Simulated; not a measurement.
# V_P (+2) in a 54-atom cell of BP (F-43m)

Wanted: the geometry of V_P at charge +2 in BP (F-43m), and the states that it brings. We take a cell of 54 host atoms with 1 P taken out.

Calculated with an electronic-structure code; plane-wave PAW DFT, r2SCAN; relaxation and single points of a defect supercell at fixed charge in a uniform background.

### 1. The starting structure

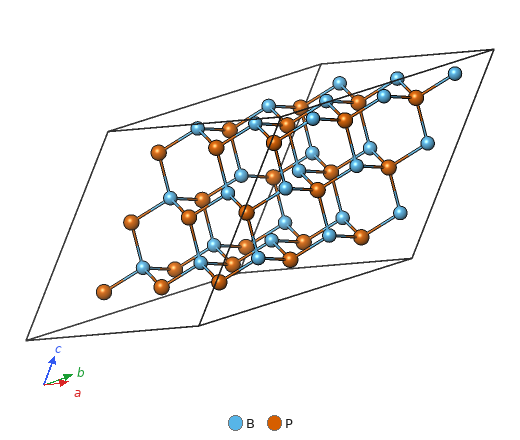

The starting structure, seen from a free direction (boron blue, phosphorus orange).

The cell holds 53 atoms: 27 B and 26 P. Its edges and angles: a = 9.479 Å, b = 9.479 Å, c = 9.479 Å, α = 60.0°, β = 60.0°, γ = 60.0°. It derives from BP (space group F-43m). Nearest the centre at fractional (0.250, 0.583, 0.583): B34 at 1.93 Å, B28 at 1.93 Å, B16 at 1.93 Å, B32 at 1.93 Å, P15 at 3.16 Å, P25 at 3.16 Å, P21 at 3.16 Å, P6 at 3.16 Å. The cell carries charge +2.

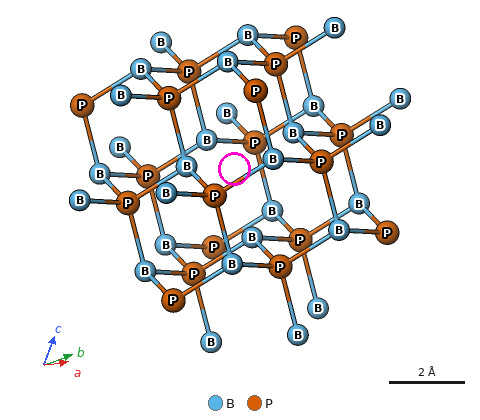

The atoms within 5 Å of the centre. A ring marks the centre wherever it is empty.

Known beforehand: the electronic dielectric constant, 9.31, and the static one, 9.42, computed on the host (DFPT, PBEsol, on the r2SCAN cell), and a cell off the functional's own equilibrium shifts the ionic part.

The relaxed host is scaled by −1.5 % along all axes; the dielectric constants are those of the unstrained host.

The cell's shortest repeat is 9.5 Å.

The total moment is held at 1 μB.

### 2. Relaxing the atoms, r2SCAN

Each atom starts 0.05 Å or so off its site in a random direction: a symmetric start keeps its symmetry, and would miss off-centre moves and Jahn–Teller distortions. Forces are taken on a 2×2×2 shifted mesh. The cell holds 2 electrons fewer than the neutral one, with a uniform background that keeps it neutral on the whole. The electron count is odd, so at least one spin is unpaired; this run locks the moment at 1 μB.

Contents of qp2_M1.relax/input.yaml:

```yaml
crystal:
  lattice:
    - [0.0, 6.70248788, 6.70248788]
    - [6.70248788, 0.0, 6.70248788]
    - [6.70248788, 6.70248788, 0.0]
  atoms:
    - { symbol: B, position: [0.0, 0.0, 0.0] }
    - { symbol: P, position: [0.25, 0.25, 0.25] }
    - { symbol: B, position: [0.0, 0.0, 0.33333333] }
    - { symbol: P, position: [0.25, 0.25, 0.58333333] }
    - { symbol: B, position: [0.0, 0.0, 0.66666667] }
    - { symbol: P, position: [0.25, 0.25, 0.91666667] }
    - { symbol: B, position: [0.0, 0.33333333, 0.0] }
    - { symbol: P, position: [0.25, 0.58333333, 0.25] }
    - { symbol: B, position: [0.0, 0.33333333, 0.33333333] }
    - { symbol: B, position: [0.0, 0.33333333, 0.66666667] }
    - { symbol: P, position: [0.25, 0.58333333, 0.91666667] }
    - { symbol: B, position: [0.0, 0.66666667, 0.0] }
    - { symbol: P, position: [0.25, 0.91666667, 0.25] }
    - { symbol: B, position: [0.0, 0.66666667, 0.33333333] }
    - { symbol: P, position: [0.25, 0.91666667, 0.58333333] }
    - { symbol: B, position: [0.0, 0.66666667, 0.66666667] }
    - { symbol: P, position: [0.25, 0.91666667, 0.91666667] }
    - { symbol: B, position: [0.33333333, 0.0, 0.0] }
    - { symbol: P, position: [0.58333333, 0.25, 0.25] }
    - { symbol: B, position: [0.33333333, 0.0, 0.33333333] }
    - { symbol: P, position: [0.58333333, 0.25, 0.58333333] }
    - { symbol: B, position: [0.33333333, 0.0, 0.66666667] }
    - { symbol: P, position: [0.58333333, 0.25, 0.91666667] }
    - { symbol: B, position: [0.33333333, 0.33333333, 0.0] }
    - { symbol: P, position: [0.58333333, 0.58333333, 0.25] }
    - { symbol: B, position: [0.33333333, 0.33333333, 0.33333333] }
    - { symbol: P, position: [0.58333333, 0.58333333, 0.58333333] }
    - { symbol: B, position: [0.33333333, 0.33333333, 0.66666667] }
    - { symbol: P, position: [0.58333333, 0.58333333, 0.91666667] }
    - { symbol: B, position: [0.33333333, 0.66666667, 0.0] }
    - { symbol: P, position: [0.58333333, 0.91666667, 0.25] }
    - { symbol: B, position: [0.33333333, 0.66666667, 0.33333333] }
    - { symbol: P, position: [0.58333333, 0.91666667, 0.58333333] }
    - { symbol: B, position: [0.33333333, 0.66666667, 0.66666667] }
    - { symbol: P, position: [0.58333333, 0.91666667, 0.91666667] }
    - { symbol: B, position: [0.66666667, 0.0, 0.0] }
    - { symbol: P, position: [0.91666667, 0.25, 0.25] }
    - { symbol: B, position: [0.66666667, 0.0, 0.33333333] }
    - { symbol: P, position: [0.91666667, 0.25, 0.58333333] }
    - { symbol: B, position: [0.66666667, 0.0, 0.66666667] }
    - { symbol: P, position: [0.91666667, 0.25, 0.91666667] }
    - { symbol: B, position: [0.66666667, 0.33333333, 0.0] }
    - { symbol: P, position: [0.91666667, 0.58333333, 0.25] }
    - { symbol: B, position: [0.66666667, 0.33333333, 0.33333333] }
    - { symbol: P, position: [0.91666667, 0.58333333, 0.58333333] }
    - { symbol: B, position: [0.66666667, 0.33333333, 0.66666667] }
    - { symbol: P, position: [0.91666667, 0.58333333, 0.91666667] }
    - { symbol: B, position: [0.66666667, 0.66666667, 0.0] }
    - { symbol: P, position: [0.91666667, 0.91666667, 0.25] }
    - { symbol: B, position: [0.66666667, 0.66666667, 0.33333333] }
    - { symbol: P, position: [0.91666667, 0.91666667, 0.58333333] }
    - { symbol: B, position: [0.66666667, 0.66666667, 0.66666667] }
    - { symbol: P, position: [0.91666667, 0.91666667, 0.91666667] }
  host:
    repeats: [3, 3, 3]
    atoms:
      - { symbol: B, position: [0.0, 0.0, 0.0] }
      - { symbol: P, position: [0.75, 0.75, 0.75] }
total_charge: 2
basis:
  ecutwfc: 500
  xc_grid: 2
hamiltonian:
  xc: r2scan
  pseudopotentials: { kind: paw, paw: { folder: soft_1 } }
kpoints:
  mp_grid: { grid: [2, 2, 2], shift: [0.5, 0.5, 0.5] }
magnetization:
  spin_polarized: true
  initial_magnetization: 1
  spin_locking: { lock_magnetization: hard }
scf:
  occupations: { method: fixed }
  max_iter: 60
output:
  forces: true
  charged_corrections:
    epsilon: 9.31
    static_epsilon: 9.42
    defect_position: [0.25, 0.583333, 0.583333]
relax:
  f_tol: 0.02
  max_steps: 80
  random_displacement: { amplitude: 0.05, seed: 744 }
checkpoint:
  write: "../qp2_M1.relax.run"
  compress: false
  write_wavefunctions: true
  write_every: 100000
```

Run with:

```
dft run input.yaml --threads 4 --pin off --max-ram 7536MiB --backend cpu --events-out ev --progress --plain --runs-dir out
```

Numbers of over 12 decimals in the logs are rounded to 6 here.

Log:

```text
[... repeated set-up lines and file paths are left out, and long positions are rounded to six places ...]
Warning: This run holds its total moment fixed (magnetization.spin_locking.lock_magnetization: hard) and mixes its density by anderson or broyden (scf.mixing.algorithm, typed or taken by auto). [...]
Engine: dft, aarch64-unknown-linux-gnu
Pseudopotentials: kind: paw
Pseudopotential: B, paw, valence charge 3, recommended cutoff 500 eV (meta_gga), soft_1/B.paw
Pseudopotential: P, paw, valence charge 5, recommended cutoff 500 eV (meta_gga), soft_1/P.paw
Functional definition: r2SCAN
  parameter k0 = 0.174
  parameter k1 = 0.065
  parameter a1 = 4.9479
  exchange = r2scan_x(k0 = k0, k1 = k1, a1 = a1)
  correlation = r2scan_c
Crystal: 53 atoms, lattice volume = 602.196 Å³
Basis set: ecut = 500 eV, 15353 PW (Γ), exchange–correlation on 144×144×144 points (8 copies of the dense FFT grid, shifted against one another)
Bands: 158, of which v1, the nominal top of the filled ones, is band 105 counted from 1 (104 counted from 0)
Symmetry: 1 space group operations
k-points: 4 of 8 (time reversal used)
Non-local potential: B, projectors of the file, l = 0: 2, l = 1: 2, l = 2: 1
Non-local potential: P, projectors of the file, l = 0: 2, l = 1: 2, l = 2: 1
PAW form: soft (Blöchl's): semilocal exchange-correlation on the pseudo side does not see the compensation charge
PAW frozen core: B, regenerated for the run's functional (the file was generated under x = pbe(κ = 0.804, μ = 0.219515), c = pbe(β = 0.066725))
PAW frozen core: P, regenerated for the run's functional (the file was generated under x = pbe(κ = 0.804, μ = 0.219515), c = pbe(β = 0.066725))
PAW one-centre angular grid: B, 302 points (default); XC on 223 of its mesh's 2233 points in the sphere
PAW one-centre angular grid: P, 302 points (default); XC on 160 Gauss nodes
Initial density: superposition of atomic densities (chi_scale 0.1, normalization cell)
Starting moments: Σ|m| = 1 μB on 53 of 53 sites
Initial wavefunctions: pseudopotential atomic-orbital guess
Functional: x = r2scan, c = r2scan; τ floored in thin density (d = 2e-4 eV/Å³)
SCF iter   1: F=—  HF=-24013.419560 eV  |F-HF|=—  |Δ(HF+E_count)|=         —  Δρ=4.55e-2 (↑4.54e-2 ↓4.55e-2)  dr2=5.57e1  dr2_τ=1.47e0  dr2_m=1.44e-2  M=1.000 μB ∫|m|=1.001 μB  β_m=1.20  ethr=3.10e-3  ⟨swp⟩=5.0  Hψ=4476  notcnv=0  defer=396
preconditioner: auto → Resta (q_TF=auto, 2.287 Å⁻¹)  ε∞=4.5  [insulator: Δε(μ)=0.057 eV  Ē_g=11.777 eV  n_scr=112 (ndim 8)  ℏωp=21.9 eV  f_vac=0.000  ε∞_Penn≈4.5]
spin=Collinear: Resta preconditioning applied to the charge; magnetization (m = ρ↑ − ρ↓) channel mixes plain (no charge-response kernel on spin).
SCF iter   2: F=—  HF=-24005.944028 eV  |F-HF|=—  |Δ(HF+E_count)|=    7.48e0  Δρ=3.15e-2 (↑3.15e-2 ↓3.09e-2)  dr2=2.39e1  dr2_τ=5.47e-2  dr2_m=7.43e-3  M=1.000 μB ∫|m|=1.045 μB  β_m=1.20  ethr=3.10e-3  ⟨swp⟩=2.5  Hψ=2115  notcnv=0  defer=409  κ⁻¹=1.0e0(r=1)
SCF iter   3: F=—  HF=-24002.379631 eV  |F-HF|=—  |Δ(HF+E_count)|=    3.56e0  Δρ=1.17e-2 (↑1.14e-2 ↓1.17e-2)  dr2=3.02e0  dr2_τ=1.18e-2  dr2_m=5.78e-3  M=1.000 μB ∫|m|=1.138 μB  β_m=1.20  ethr=3.10e-3  ⟨swp⟩=2.5  Hψ=1751  notcnv=0  defer=407  κ⁻¹=6.6e-2(r=2)
SCF iter   4: F=—  HF=-24002.237374 eV  |F-HF|=—  |Δ(HF+E_count)|=   1.42e-1  Δρ=5.13e-3 (↑5.07e-3 ↓5.13e-3)  dr2=6.94e-1  dr2_τ=2.05e-3  dr2_m=4.77e-4  M=1.000 μB ∫|m|=1.094 μB  β_m=1.20  ethr=1.45e-3  ⟨swp⟩=3.0  Hψ=1807  notcnv=0  defer=410  κ⁻¹=9.8e-3(r=3)
SCF iter   5: F=—  HF=-24002.211549 eV  |F-HF|=—  |Δ(HF+E_count)|=   2.58e-2  Δρ=1.48e-3 (↑1.44e-3 ↓1.48e-3)  dr2=4.91e-2  dr2_τ=3.15e-4  dr2_m=6.28e-4  M=1.000 μB ∫|m|=1.062 μB  β_m=1.20  ethr=3.32e-4  ⟨swp⟩=3.5  Hψ=1840  notcnv=0  defer=412  κ⁻¹=8.6e-4(r=4)
SCF iter   6: F=—  HF=-24002.221311 eV  |F-HF|=—  |Δ(HF+E_count)|=   9.76e-3  Δρ=7.58e-4 (↑7.58e-4 ↓7.47e-4)  dr2=1.14e-2  dr2_τ=1.40e-4  dr2_m=4.74e-5  M=1.000 μB ∫|m|=1.072 μB  β_m=1.20  ethr=2.35e-5  ⟨swp⟩=3.2  Hψ=1499  notcnv=0  defer=412  κ⁻¹=2.8e-4(r=5)
SCF iter   7: F=—  HF=-24002.224881 eV  |F-HF|=—  |Δ(HF+E_count)|=   3.57e-3  Δρ=3.70e-4 (↑3.70e-4 ↓3.45e-4)  dr2=1.57e-3  dr2_τ=4.25e-5  dr2_m=2.99e-5  M=1.000 μB ∫|m|=1.075 μB  β_m=1.20  ethr=5.45e-6  ⟨swp⟩=2.9  Hψ=1582  notcnv=0  defer=412  κ⁻¹=3.6e-5(r=6)
SCF iter   8: F=—  HF=-24002.225560 eV  |F-HF|=—  |Δ(HF+E_count)|=   6.78e-4  Δρ=1.95e-4 (↑1.86e-4 ↓1.95e-4)  dr2=4.99e-4  dr2_τ=1.03e-5  dr2_m=3.70e-6  M=1.000 μB ∫|m|=1.070 μB  β_m=1.20  ethr=7.50e-7  ⟨swp⟩=2.0  Hψ=1829  notcnv=0  defer=412  κ⁻¹=7.7e-6(r=7)
SCF iter   9: F=—  HF=-24002.225841 eV  |F-HF|=—  |Δ(HF+E_count)|=   2.81e-4  Δρ=4.76e-5 (↑4.02e-5 ↓4.76e-5)  dr2=2.41e-5  dr2_τ=3.01e-7  dr2_m=2.20e-6  M=1.000 μB ∫|m|=1.069 μB  β_m=1.20  ethr=2.39e-7  ⟨swp⟩=2.2  Hψ=1554  notcnv=0  defer=412  κ⁻¹=1.7e-6(r=8)
SCF iter  10: F=—  HF=-24002.225869 eV  |F-HF|=—  |Δ(HF+E_count)|=   2.80e-5  Δρ=1.69e-5 (↑1.69e-5 ↓1.59e-5)  dr2=5.44e-6  dr2_τ=1.03e-7  dr2_m=1.29e-7  M=1.000 μB ∫|m|=1.070 μB  β_m=1.20  ethr=4.78e-9  ⟨swp⟩=4.9  Hψ=3616  notcnv=0  κ⁻¹=2.6e-7(r=8)
SCF iter  11: F=—  HF=-24002.225868 eV  |F-HF|=—  |Δ(HF+E_count)|=   4.20e-7  Δρ=8.47e-6 (↑8.47e-6 ↓8.14e-6)  dr2=1.33e-6  dr2_τ=4.43e-8  dr2_m=3.24e-8  M=1.000 μB ∫|m|=1.070 μB  β_m=1.20  ethr=2.60e-9  ⟨swp⟩=4.0  Hψ=2987  notcnv=0  κ⁻¹=5.4e-7(r=8)
SCF iter  12: F=-24002.225868 eV  HF=-24002.225868 eV  |F-HF|=3.47e-8  |Δ(HF+E_count)|=   3.12e-7  Δρ=3.68e-6 (↑3.12e-6 ↓3.68e-6)  dr2=2.45e-7  dr2_τ=6.52e-9  dr2_m=7.30e-9  M=1.000 μB ∫|m|=1.070 μB  ethr=6.38e-10  ⟨swp⟩=3.0  Hψ=2518  notcnv=0
SCF 1 converged in 12 iterations: F = -24002.225868 eV  dr2 = 2.45e-7
  greatest PAW one-centre occupation: 0.768 electrons in one spin orbital (limit 2), on the P atom at site 52 (counted from 0), in its partial waves of l = 0
relax step   1: F+E_penalty+E_count = -24002.22586816 eV  Δ(F+E_penalty+E_count) = +0.000e0 eV  max|allowed force component| = 2.332e0 eV/Å  Δτ_max = 0.0000 Å  (12 SCF iters, dr2 threshold 1.00e-5 eV, accepted)
[... the SCF cycles and remarks between the steps are left out from here to the last step ...]
relax step   2: F+E_penalty+E_count = -24003.63429942 eV  Δ(F+E_penalty+E_count) = -1.408e0 eV  max|allowed force component| = 8.987e-1 eV/Å  Δτ_max = 0.0956 Å  (6 SCF iters, dr2 threshold 1.00e-4 eV, accepted)
relax step   3: F+E_penalty+E_count = -24004.03792774 eV  Δ(F+E_penalty+E_count) = -4.036e-1 eV  max|allowed force component| = 1.339e-1 eV/Å  Δτ_max = 0.0468 Å  (8 SCF iters, dr2 threshold 5.05e-5 eV, accepted)
[...]
SCF iter   3: F=—  HF=-24004.227248 eV  |F-HF|=—  |Δ(HF+E_count)|=   2.09e-5  Δρ=4.00e-5 (↑3.96e-5 ↓4.00e-5)  dr2=2.47e-5  dr2_τ=7.29e-8  dr2_m=4.54e-8  M=1.000 μB ∫|m|=1.124 μB  β_m=1.20  ethr=8.96e-8  ⟨swp⟩=2.4  Hψ=1349  notcnv=0  defer=411  κ⁻¹=1.1e-1(r=2)
SCF iter   4: F=—  HF=-24004.227055 eV  |F-HF|=—  |Δ(HF+E_count)|=   1.93e-4  Δρ=1.76e-5 (↑1.76e-5 ↓1.74e-5)  dr2=6.27e-6  dr2_τ=1.50e-8  dr2_m=2.47e-8  M=1.000 μB ∫|m|=1.124 μB  β_m=1.20  ethr=1.18e-8  ⟨swp⟩=2.4  Hψ=1492  notcnv=0  defer=409  κ⁻¹=7.9e-3(r=3)
SCF iter   5: F=—  HF=-24004.227056 eV  |F-HF|=—  |Δ(HF+E_count)|=   1.03e-6  Δρ=5.15e-6 (↑4.63e-6 ↓5.15e-6)  dr2=4.31e-7  dr2_τ=2.28e-9  dr2_m=1.42e-8  M=1.000 μB ∫|m|=1.124 μB  β_m=1.20  ethr=3.00e-9  ⟨swp⟩=2.5  Hψ=1517  notcnv=0  defer=409  κ⁻¹=8.6e-4(r=4)
SCF iter   6: F=—  HF=-24004.227056 eV  |F-HF|=—  |Δ(HF+E_count)|=   1.92e-7  Δρ=2.83e-6 (↑2.59e-6 ↓2.83e-6)  dr2=1.77e-7  dr2_τ=5.02e-10  dr2_m=2.38e-9  M=1.000 μB ∫|m|=1.124 μB  β_m=1.20  ethr=4.78e-11  ⟨swp⟩=4.5  Hψ=3545  notcnv=0  κ⁻¹=3.5e-4(r=5)
SCF iter   7: F=—  HF=-24004.227057 eV  |F-HF|=—  |Δ(HF+E_count)|=   5.80e-8  Δρ=1.09e-6 (↑1.09e-6 ↓1.05e-6)  dr2=3.79e-8  dr2_τ=1.22e-10  dr2_m=5.52e-10  M=1.000 μB ∫|m|=1.124 μB  β_m=1.20  ethr=4.78e-11  ⟨swp⟩=4.6  Hψ=3570  notcnv=0  κ⁻¹=5.2e-5(r=6)
SCF iter   8: F=-24004.227057 eV  HF=-24004.227057 eV  |F-HF|=1.19e-9  |Δ(HF+E_count)|=   6.02e-9  Δρ=4.92e-7 (↑4.51e-7 ↓4.92e-7)  dr2=6.47e-9  dr2_τ=4.26e-11  dr2_m=1.53e-10  M=1.000 μB ∫|m|=1.124 μB  ethr=1.81e-11  ⟨swp⟩=3.6  Hψ=2835  notcnv=0
SCF 10 converged in 8 iterations: F = -24004.227057 eV  dr2 = 6.47e-9
relax step  10: F+E_penalty+E_count = -24004.22705654 eV  Δ(F+E_penalty+E_count) = -3.547e-4 eV  max|allowed force component| = 9.391e-3 eV/Å  Δτ_max = 0.0053 Å  (8 SCF iters, accepted)
NSCF: frozen V_eff on 4 k-points
the band table was solved once a step of the walk had ended and its energy, with any forces and stress, was formed, with the checks that follow a solve (7840 applications of the Hamiltonian). They found nothing against the state; [...]
iter 1 solved again at ethr=3.09e-12 eV; its pass at ethr=3.10e-3 eV (dr2=6.46e-9 eV) is discarded
SCF iter   1: F=—  HF=-24004.227057 eV  |F-HF|=—  |Δ(HF+E_count)|=         —  Δρ=4.92e-7 (↑4.50e-7 ↓4.92e-7)  dr2=6.45e-9  dr2_τ=4.26e-11  dr2_m=1.52e-10  M=1.000 μB ∫|m|=1.124 μB  β_m=1.20  ethr=3.09e-12  ⟨swp⟩=1.0  Hψ=3520  notcnv=0
SCF iter   2: F=-24004.227057 eV  HF=-24004.227057 eV  |F-HF|=8.22e-10  |Δ(HF+E_count)|=   1.50e-9  Δρ=3.42e-7 (↑3.42e-7 ↓3.42e-7)  dr2=3.71e-9  dr2_τ=1.29e-11  dr2_m=6.74e-12  M=1.000 μB ∫|m|=1.124 μB  ethr=3.08e-12  ⟨swp⟩=2.6  Hψ=2139  notcnv=0
SCF 11 converged in 2 iterations: F = -24004.227057 eV  dr2 = 3.71e-9
NSCF: frozen V_eff on 4 k-points
the band table was solved once a step of the walk had ended and its energy, with any forces and stress, was formed, with the checks that follow a solve (4765 applications of the Hamiltonian). They found nothing against the state; [...]
SCF converged after 2 iterations
Stability not checked: this state was not tested for a lower state beside it, because the mixer in use, unlike msr1, does not test its closes by its own steps (another_mixer; see scf.mixing.algorithm and scf.lower_state_search)
Magnetization: 1.0000 μB (105.0000 up, 104.0000 down)
Absolute magnetization: 1.1266 μB (∫|ρ↑−ρ↓|, with the PAW one-centre terms)
Spin contamination: 0.0126 ħ² per cell (⟨S²⟩ above its minimum at these occupations)
Per-site moments (μB) at R_I (Å): [(0.00537703, 0.795552), (0.000995898, 0.796273), (0.00378583, 0.793408), [... 50 left out ...]
Free energy (F): -24004.227057 eV
Harris-Foulkes:  -24004.227057 eV  (|F-HF|=8.22e-10)
Internal energy: -24004.227057 eV  (E = F + TS)
E sigma→0 (E₀):  -24004.227057 eV
Fermi energy:    8.992476 (↑ 8.975907, ↓ 8.992476) eV
--- Per-component energies (eV) ---
  E_band       = 509.371155
  E_kinetic    = 3202.022482
  E_local      = -1812.645289  (includes V_loc(G=0)·N_el)
  E_nonlocal   = 1022.790112
  E_hartree    = 552.388607
  E_xc         = -2665.813350
  E_vxc        = -2867.871706  (∫ρ·V_xc dr)
  E_paw        = -16867.523197  (= ΣΔE_a)
  E_vpaw       = -269.775017  (= ΣTr[D̂ρ^β])
  E_aug_tail   = 0.000008  (compensation charges beyond the density's cutoff)
  E_vtau       = 130.073842  (kinetic-family band-sum trace: ∫τ·v_τ [+ j·A + Jᵃ·Aᵃ] dr)
  E_ewald      = -7432.586591
  E_core_change = -2.859838  (= ΣΔE_core)
  E_smearing   = -0.000000  (= −TS)
  E_closure    = 0.000000  (closes the sum)
  E_deformation_potential = 33.192205  (in the stress; not in F)
  Σ components = -24004.227057   (vs F -24004.227057, Δ=0.00e0)
--- Forces (eV/Å), atoms counted from 1 ---
  atom   1  B      0.00329251    -0.00145773    -0.00213353
  atom   2  P      0.00172578    -0.00012508    -0.00249200
  [... 3 atoms left out ...]
  atom   6  P     -0.00938643     0.00304257    -0.00026122
  [... 4 atoms left out ...]
  atom  11  P      0.00455181     0.00323425     0.00199607
  [... 1 atom left out ...]
  atom  13  P     -0.00563739     0.00102579     0.00312711
  [... 1 atom left out ...]
  atom  15  P      0.00244996     0.00171203     0.00184000
  atom  16  B      0.00141780     0.00037607     0.00596047
  [... 10 atoms left out ...]
  atom  27  P      0.00284884     0.00659584     0.00420416
  atom  28  B     -0.00108055    -0.00030586    -0.00255787
  [... 3 atoms left out ...]
  atom  32  B      0.00259132    -0.00127823    -0.00016794
  [... 1 atom left out ...]
  atom  34  B      0.00135197    -0.00554501    -0.00233543
  [... 16 atoms left out ...]
  atom  51  P     -0.00060660     0.00340957    -0.00210770
  [... 2 atoms left out ...]
  max |Σ_I F_I| component: 5.16e-4 eV/Å
--- Charged-cell corrections in eV (Makov–Payne, q = +2.000 e, ε = 9.420) ---
  F (periodic)     = -24004.227057  (uncorrected; the corrections below are reported, never added to it)
  E_corr1          = +1.045662  (monopole, q²α_M/2εL)
  F Makov-Payne    = -24003.181395  (F + E_corr1; no measured alignment; for a localised charge, not one spread in a band: unchecked)
  no potential alignment in this run, which stands beside a crystal: run the host's input off dft write-host-input, and read the two finished runs by dft place-levels (neither reads a slab, a wire or a sheet, whose cell leaves a vacuum)
--- Band table (eV; the first three rows and the last of 8) ---
  k-point 0 ↑: bands = ["-6.9974", "-5.9523", "-5.3218", "-5.3214", [... 150 left out ...] "15.6869", "15.8632", "16.2644", "16.2683"]
  k-point 1 ↑: bands = ["-6.6488", "-6.2945", "-5.9288", "-5.6494", [... 150 left out ...] "15.9620", "15.9836", "16.1087", "16.1395"]
  [... further k-points left out ...]
--- Relaxed structure (10 steps of the walk, 8 accepted, 0 SCFs on fresh bases) ---
  F+E_penalty+E_count = -24004.22705654 eV   max|allowed force component| = 9.391e-3 eV/Å
  atoms:
    - { symbol: B, position: [0.000170, -0.000564, -0.000516] }
    - { symbol: P, position: [0.249771, 0.249781, 0.249784] }
    [... 3 atoms left out ...]
    - { symbol: P, position: [0.247900, 0.252168, 0.918151] }
    [... 4 atoms left out ...]
    - { symbol: P, position: [0.247926, 0.580858, 0.917743] }
    [... 1 atom left out ...]
    - { symbol: P, position: [0.247921, 0.918119, 0.252157] }
    [... 1 atom left out ...]
    - { symbol: P, position: [0.247926, 0.917737, 0.580878] }
    - { symbol: B, position: [-0.030025, 0.676348, 0.676418] }
    [... 10 atoms left out ...]
    - { symbol: P, position: [0.584557, 0.581044, 0.581046] }
    - { symbol: B, position: [0.343443, 0.302934, 0.676388] }
    [... 3 atoms left out ...]
    - { symbol: B, position: [0.343488, 0.676373, 0.302875] }
    [... 1 atom left out ...]
    - { symbol: B, position: [0.342633, 0.675427, 0.675465] }
    [... 16 atoms left out ...]
    - { symbol: P, position: [0.919420, 0.918097, 0.580743] }
    [... 2 atoms left out ...]
```

Elapsed: 11 min, on 4 threads of Arm Neoverse V2, shared host; peak memory 3.3 GiB; 44 min of CPU time.

(Continued in part 2 of 2.)

[Logs are printed without paths, hosts, clocks, repeated set-up lines and the standing remarks that a program may print on its own settings, such as how far it seeks lower states.]

[Hosts, paths, dates, database ids (printed as entryN), source tags and the programs' standing remarks are cut or masked in the printed files.]

[A defect's name tells the site on which it was built; relaxed atoms can leave that site.]

[For some hosts the program warned that the k-mesh of the response run may be too coarse for force constants and the static dielectric constant; such warnings are not shown here.]
